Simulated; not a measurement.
# ZnRh₃: what the electrons do

Space group I4/mmm. The cell comes from a database of computed structures, not from a measurement.

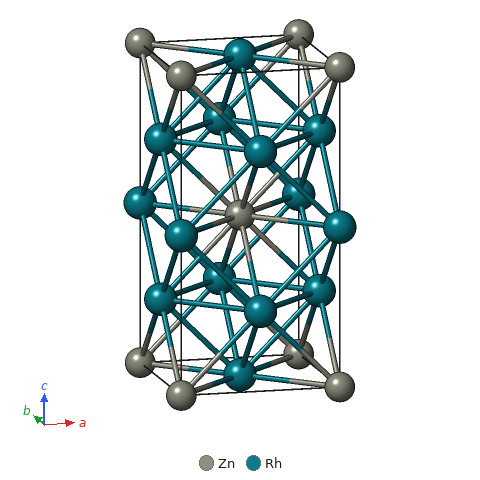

The conventional cell.

```
CELL_PARAMETERS angstrom
3.79628 0.00000 0.00000
0.00000 3.79628 0.00000
0.00000 0.00000 7.57636
ATOMIC_POSITIONS crystal
Zn 0.00000 0.00000 0.00000
Zn 0.50000 0.50000 0.50000
Rh 0.00000 0.50000 0.25000
Rh 0.50000 0.00000 0.75000
Rh 0.50000 0.00000 0.25000
Rh 0.00000 0.50000 0.75000
Rh 0.50000 0.50000 0.00000
Rh 0.00000 0.00000 0.50000
```

Computed with an electronic-structure code, DFT r2SCAN, scalar-relativistic, plane waves, PAW.

Core electrons are frozen (PAW), so the maps are meaningful between the atoms, not at the nuclei.

## 1. Bonding charge

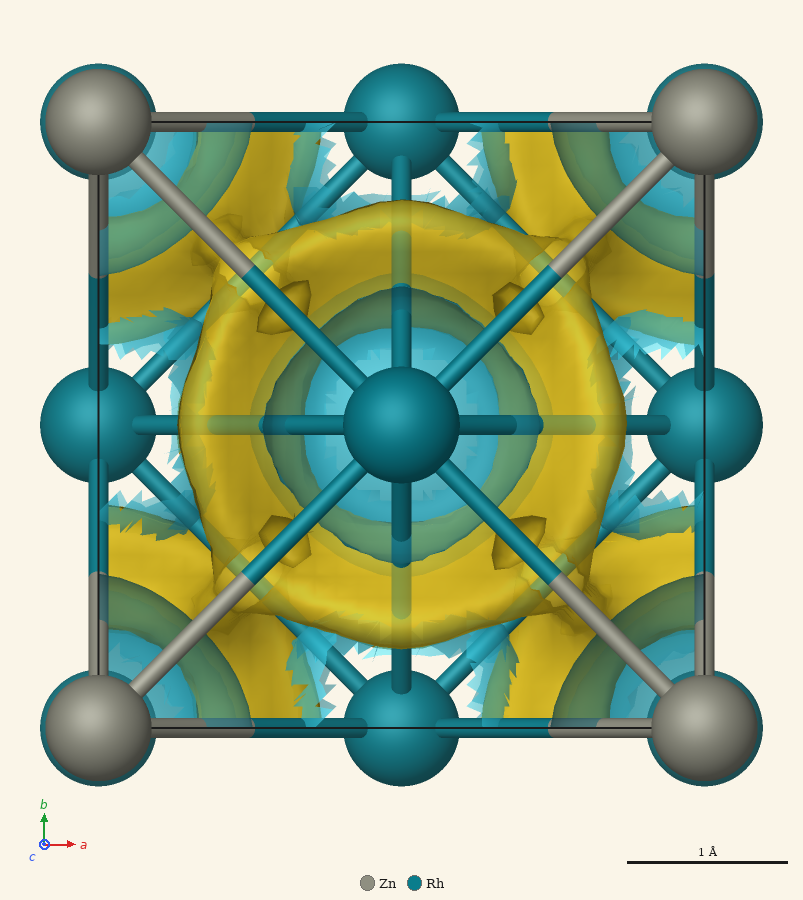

Bonding charge density, ρ(crystal) − Σ ρ(neutral atoms): yellow surfaces at +0.04 and cyan ones at −0.04 e/Å³, in the conventional cell seen along the c axis (the regions close to the nuclei are left out). Cores are masked to 0.8 Å (Zn) and 0.9 Å (Rh).

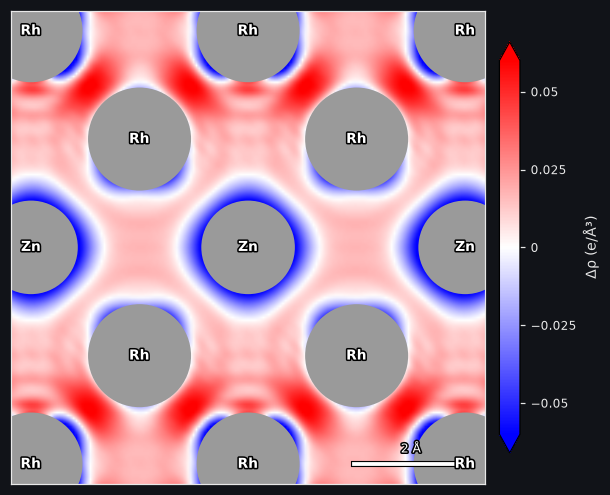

The same field as a map on the (100) plane of the conventional cell, with grey discs over the atomic cores.

> Read the map: where is density gained and where lost?

Rh–Zn (2.68 Å): Δρ is +0.011 e/Å³ at the midpoint.
Rh–Rh (2.68 Å): Δρ is +0.06 e/Å³ at the midpoint.
Over the whole cell, outside the masked cores, the largest gain, 0.06 e/Å³, lies 1.3 Å from a rhodium nucleus, and the largest loss lies at the edge of the masked cores of Zn and Rh.
In all about 0.25 e an atom is rearranged against the free atoms.
Bader charges: Zn +0.50 and Rh −0.19 to −0.12 e. Among metals such charges hang on how the charge between the atoms is shared out.

## 2. Change of volume

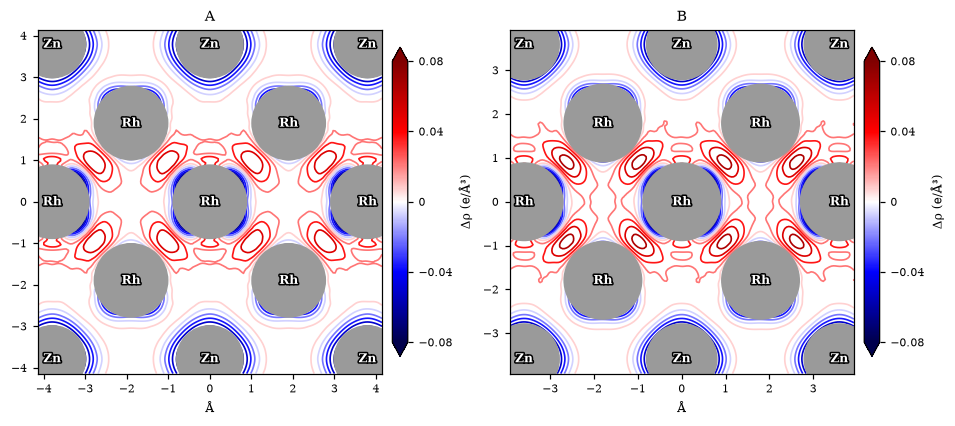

ZnRh₃: deformation density on the (010) plane of the conventional cell at two volumes, with the same fractional coordinates and one colour scale. Grey discs cover the cores.

> How do the two volumes compare, and how does the bonding charge respond?

A is the larger cell: B has 85 % of the volume of A.
- From A to B, Rh–Zn goes from 2.68 to 2.54 Å, and Δρ at its midpoint from +0.011 to +0.014 e/Å³.
- From A to B, Rh–Rh goes from 2.68 to 2.54 Å, and Δρ at its midpoint from +0.06 to +0.07 e/Å³.
- The pressure is −1 GPa in A and 55 GPa in B.
- The rearranged charge is 0.25 e an atom in A and 0.24 e in B.

## 3. Taking out a sublattice

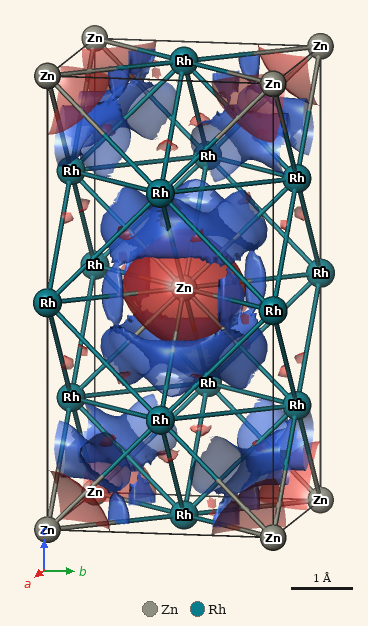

Density of the crystal less the densities of its Zn sublattice and of the rest (Rh), each computed alone with the atoms in place (the rest without spin, the Zn sublattice without): blue surfaces at +0.02 and red ones at −0.02 e/Å³, in the conventional cell seen slightly off an axis (the regions close to the nuclei are left out). Cores are masked to 0.8 Å (Zn) and 0.9 Å (Rh).

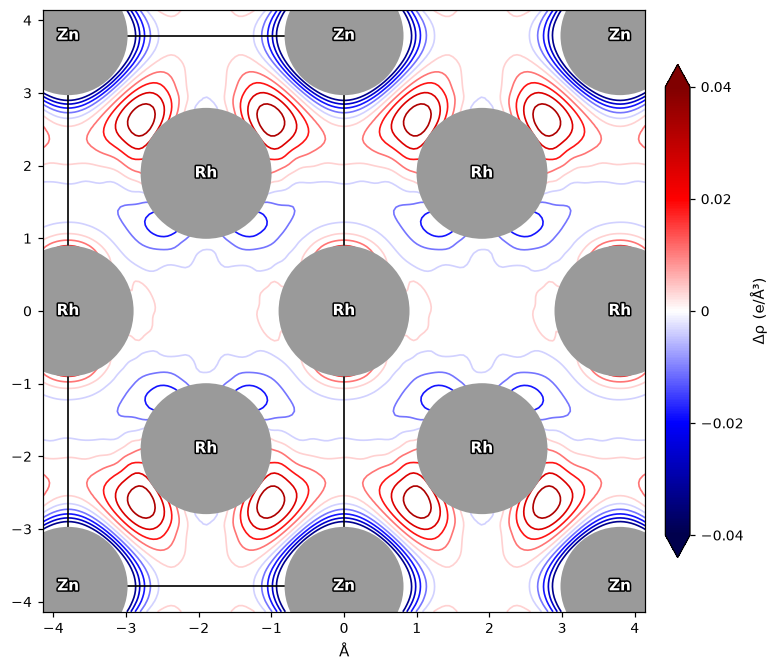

Second picture: a map on the (100) plane of the conventional cell, with grey discs over the atomic cores.

> How does charge move when the Zn sublattice is put in?

Over the whole cell, outside the masked cores, the largest gain, 0.04 e/Å³, lies 1.2 Å from a rhodium nucleus and 1.5 Å from a zinc one, and the largest loss lies at the edge of the masked core of Zn. About 0.4 e is rearranged for each Zn atom. By Bader's partition Zn carries +0.50 e, so it gives electrons to the rest. Among metals such charges hang on how the charge between the atoms is shared out.

> How much energy binds the Zn sublattice to the rest, with both frozen?

E(crystal) − E(Zn sublattice) − E(rest) is −4.0 eV for each Zn atom (negative: bound). The references are the frozen sublattices, not the elements, so this isn't a formation energy. A moment in a sublattice run without spin would make it less negative.

## 4. Putting it together

The two pressures give a mean stiffness −ΔP/Δln V of about 346 GPa over this range, with the atoms held at their fractional positions.

Run times: 69 s (base cell), 67 s (scaled cell), 37 s (the rest) and 13 s (sublattice Zn), on 1 thread of Arm Neoverse V1, on a shared host.
